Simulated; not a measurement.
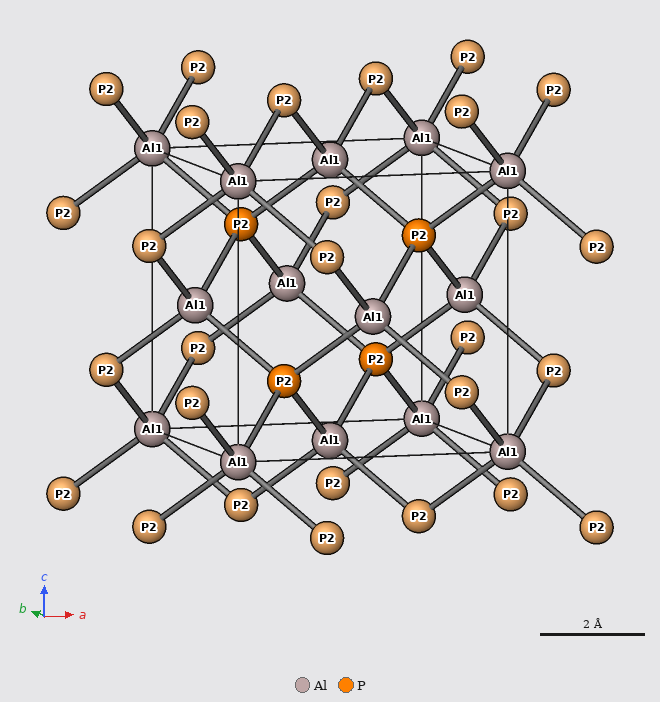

Figure 1. The input geometry (ball-and-stick view of the cell 4 times as large as that of the calculation, set on its symmetry axes, seen slightly off an axis; neighbours outside the cell are drawn fainter; atoms are numbered from 1 in the order of the input). An atom can appear more than once, as a periodic image.

## Single-point calculation of AlP

The run: single-point calculation of AlP (F-43m, 2 atoms in the cell). Method and program: DFT PBE, scalar-relativistic, plane waves, PAW, PAW set soft_1, no spin polarisation.

The structure derives from an entry of the Crystallography Open Database. Figures and captions count atoms from 1; the log counts them from 0 in places.

Input:
```yaml
crystal:
  lattice:
    - [0.0, 2.7255, 2.7255]
    - [2.7255, 0.0, 2.7255]
    - [2.7255, 2.7255, 0.0]
  atoms:
    - { symbol: Al, position: [0.0, 0.0, 0.0] }
    - { symbol: P, position: [0.75, 0.75, 0.75] }
basis:
  ecutwfc: 420
kpoints:
  mp_grid: { grid: [6, 6, 6] }
hamiltonian:
  xc: pbe
  pseudopotentials: { kind: paw, paw: { folder: soft_1 } }
scf:
  occupations: { method: gaussian, width: 0.1 }
output:
  forces: true
  stress: true
  eigenvalues: true
```

Run on 1 thread of Intel Xeon @ 2.50GHz (Skylake/Cascade Lake), 32 GiB of memory available, shared host.

Launched with:
```bash
dft run input.yaml --threads 1 --pin off --max-ram 3072MiB --backend cpu --events-out ev --progress --plain --runs-dir out
```

Log:
```
Engine: dft, x86_64-unknown-linux-gnu
Pseudopotentials: kind: paw
Pseudopotential: Al, paw, valence charge 3, recommended cutoff 420 eV (normal), [file]
Pseudopotential: P, paw, valence charge 5, recommended cutoff 420 eV (normal), [file]
Functional definition: PBE
  parameter kappa = 0.804
  parameter beta = 0.06672455060314922
  exchange = pbe_x(kappa = kappa, mu = beta*pi^2/3)
  correlation = pbe_c(beta = beta)
Crystal: 2 atoms, lattice volume = 40.492 Å³
Basis set: ecut = 420 eV, 749 PW (Γ), exchange–correlation on 54×54×54 points (8 copies of the dense FFT grid, shifted against one another)
Bands: 8, of which v1, the nominal top of the filled ones, is band 4 counted from 1 (3 counted from 0)
Symmetry: 24 space group operations
Space group: F-43m (ITA 216), of the structure as read, at distance tolerance 3.4e-5 Å
k-points: 16 of 216 (time reversal used)
Non-local potential: Al, projectors of the file, l = 0: 2, l = 1: 2, l = 2: 1
Non-local potential: P, projectors of the file, l = 0: 2, l = 1: 2, l = 2: 1
PAW form: soft (Blöchl's): semilocal exchange-correlation on the pseudo side does not see the compensation charge
PAW one-centre angular grid: Al, 110 points (default); XC on 64 Gauss nodes
PAW one-centre angular grid: P, 110 points (default); XC on 64 Gauss nodes
Initial density: superposition of atomic densities (chi_scale 0.1, normalization cell, long waves kept (reshape's long-wave potential 0.00 eV rms))
Initial wavefunctions: pseudopotential atomic-orbital guess
Functional: x = pbe(κ = 0.804, μ = 0.2195149727645171), c = pbe(β = 0.06672455060314922)
SCF iter   1: F=—  HF=-1294.709118 eV  |F-HF|=—  |Δ(HF+E_count)|=         —  Δρ=4.51e-2  dr2=1.07e0  ethr=3.10e-3  ⟨swp⟩=6.3  Hψ=1242  notcnv=0
preconditioner: auto → none  [insulator: Δε(μ)=2.145 eV  Ē_g=10.247 eV  σ=0.100 eV  W_gap=1.00  n_scr=8 (ndim 8)  ℏωp=16.5 eV  f_vac=0.000  D(μ)=0.00/eV (n_scr^D=0)  ε∞_Penn≈3.6]
SCF iter   2: F=—  HF=-1294.442874 eV  |F-HF|=—  |Δ(HF+E_count)|=   2.66e-1  Δρ=1.90e-2  dr2=1.03e-1  ethr=3.10e-3  ⟨swp⟩=3.1  Hψ=402  notcnv=0
SCF iter   3: F=—  HF=-1294.427939 eV  |F-HF|=—  |Δ(HF+E_count)|=   1.49e-2  Δρ=6.33e-3  dr2=1.30e-2  ethr=1.29e-3  ⟨swp⟩=1.9  Hψ=176  notcnv=0
SCF iter   4: F=—  HF=-1294.426729 eV  |F-HF|=—  |Δ(HF+E_count)|=   1.21e-3  Δρ=5.01e-4  dr2=8.61e-5  ethr=1.62e-4  ⟨swp⟩=2.0  Hψ=171  notcnv=0
SCF iter   5: F=—  HF=-1294.426791 eV  |F-HF|=—  |Δ(HF+E_count)|=   6.18e-5  Δρ=6.56e-5  dr2=1.22e-6  ethr=1.08e-6  ⟨swp⟩=2.4  Hψ=189  notcnv=0
SCF iter   6: F=-1294.426792 eV  HF=-1294.426792 eV  |F-HF|=5.77e-9  |Δ(HF+E_count)|=   1.03e-6  Δρ=1.30e-5  dr2=4.78e-8  ethr=1.25e-9  ⟨swp⟩=8.2  Hψ=869  notcnv=0
SCF 1 converged in 6 iterations: F = -1294.426792 eV  dr2 = 4.78e-8
  greatest PAW one-centre occupation: 0.773 electrons in one spin orbital (limit 2), on the P atom at site 1 (counted from 0), in its partial waves of l = 0
SCF converged after 6 iterations
Free energy (F): -1294.426792 eV
Harris-Foulkes:  -1294.426792 eV  (|F-HF|=5.77e-9)
Internal energy: -1294.426792 eV  (E = F + TS)
E sigma→0 (E₀):  -1294.426792 eV
Fermi energy:    5.869109 eV
--- Per-component energies (eV) ---
  E_band       = 5.072581
  E_kinetic    = 92.439680
  E_local      = -78.064396  (includes V_loc(G=0)·N_el)
  E_nonlocal   = 42.670364
  E_hartree    = 25.023464
  E_xc         = -111.051828
  E_vxc        = -90.723881  (∫ρ·V_xc dr)
  E_paw        = -1027.770158  (= ΣΔE_a)
  E_vpaw       = -11.295436  (= ΣTr[D̂ρ^β])
  E_aug_tail   = -0.000002  (compensation charges beyond the density's cutoff)
  E_ewald      = -237.673915
  E_smearing   = -0.000000  (= −TS)
  E_closure    = 0.000000  (closes the sum)
  Σ components = -1294.426792   (vs F -1294.426792, Δ=0.00e0)
--- Forces (eV/Å), atoms counted from 1 ---
  atom   1  Al    -0.00000000     0.00000000     0.00000000
  atom   2  P      0.00000000    -0.00000000    -0.00000000
  max |Σ_I F_I| component: 2.08e-17 eV/Å
--- Stress (GPa, compression-positive) ---
        2.758405      -0.000000      -0.000000
        0.000000       2.758405       0.000000
       -0.000000       0.000000       2.758405
  P = ⅓ Tr σ = 2.7584 GPa (27.584 kbar)
--- Band table (eV; the first three rows and the last of 16) ---
  k-point 0: bands = ["-6.4419", "5.0849", "5.0849", "5.0849", "8.4350", "9.6524", "9.6524", "9.6524"]
  k-point 1: bands = ["-6.1374", "3.2124", "4.8422", "4.8422", "8.7386", "10.0866", "10.0866", "10.7755"]
  k-point 2: bands = ["-5.3435", "0.7377", "4.4706", "4.4706", "8.1595", "10.1307", "10.1307", "13.0455"]
  k-point 15: bands = ["-4.0468", "0.0332", "2.1649", "2.4089", "8.3973", "9.4024", "12.7510", "13.0971"]
```

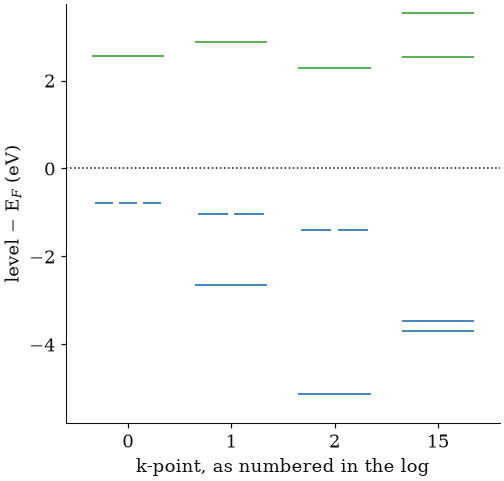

Figure 2. Kohn–Sham levels near the Fermi level (dotted) at the few k-points that the log prints; levels within 0.02 eV of each other stand side by side. Among these points the highest filled and lowest empty levels are 3.07 eV apart; the gap on the full mesh, 1.57 eV, has an edge at a point that isn't printed.

Summary:

- outcome: converged
- space group (tolerance 0.01 Å): F-43m (216)
- electrons treated: 8
- free energy: −1294.4268 eV
- Fermi energy: 5.869 eV
- gap on the k-point mesh: 1.57 eV
- pressure: 2.76 GPa
- largest force (length of the vector): under 0.001 eV/Å
- wall time: 0.94 s
- peak memory: 0.32 GiB
